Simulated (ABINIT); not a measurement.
# MgO, CaO and BaO: how the bands change down the column

MgO, CaO and BaO in one structure type (Fm3̄m), each computed with PBE in ABINIT. They differ in one element alone, Mg, Ca and Ba, which stand in one column of the periodic table. Each panel has its zero at its own valence-band top.

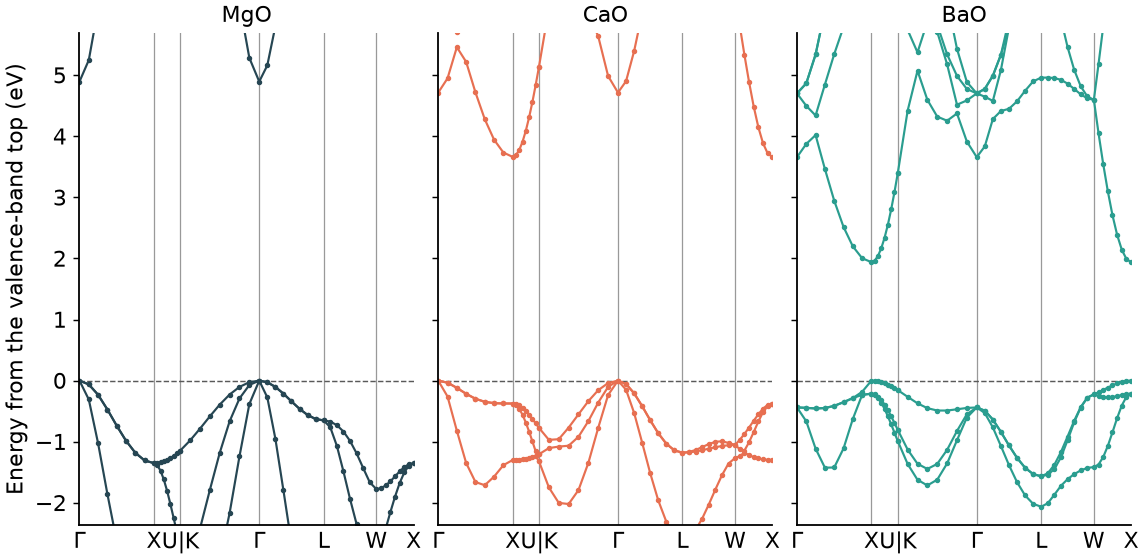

| compound | a (Å) | gap on the path (eV) | kind | valence top | conduction bottom |
| --- | --- | --- | --- | --- | --- |
| MgO | 4.19 | 4.89 | direct | Γ | Γ |
| CaO | 4.81 | 3.66 | indirect | Γ | X |
| BaO | 5.50 | 1.94 | direct | X | X |

From MgO to BaO the gap falls at each step, from 4.89 to 1.94 eV. MgO is direct, CaO is indirect and BaO is direct. Spin–orbit coupling is left out, which matters most for the heaviest of them.

Wall times in the study that this comes from, which may hold more runs than are used here (ABINIT, PBE, 2 atoms), on shared hosts:

| run | formula | k-mesh | cutoff | hardware | wall time |
| --- | --- | --- | --- | --- | --- |
| SCF | MgO | 8×8×8 | 38 Ha | 4 MPI ranks of Intel Xeon Platinum 8488C (Sapphire Rapids) | 4.5 s |
| bands | MgO | – | 38 Ha | 4 MPI ranks of Intel Xeon Platinum 8488C (Sapphire Rapids) | 3.6 s |
| SCF | CaO | 8×8×8 | 36 Ha | 4 MPI ranks of Arm Neoverse V2 | 7.4 s |
| bands | CaO | – | 36 Ha | 4 MPI ranks of Arm Neoverse V2 | 6.2 s |
| SCF | BaO | 6×6×6 | 36 Ha | 4 MPI ranks of Arm Neoverse V1 | 8.7 s |
| bands | BaO | – | 36 Ha | 4 MPI ranks of Arm Neoverse V1 | 9.4 s |

Each time is that of one step. Some steps read the files of earlier runs, which need not all be listed here.
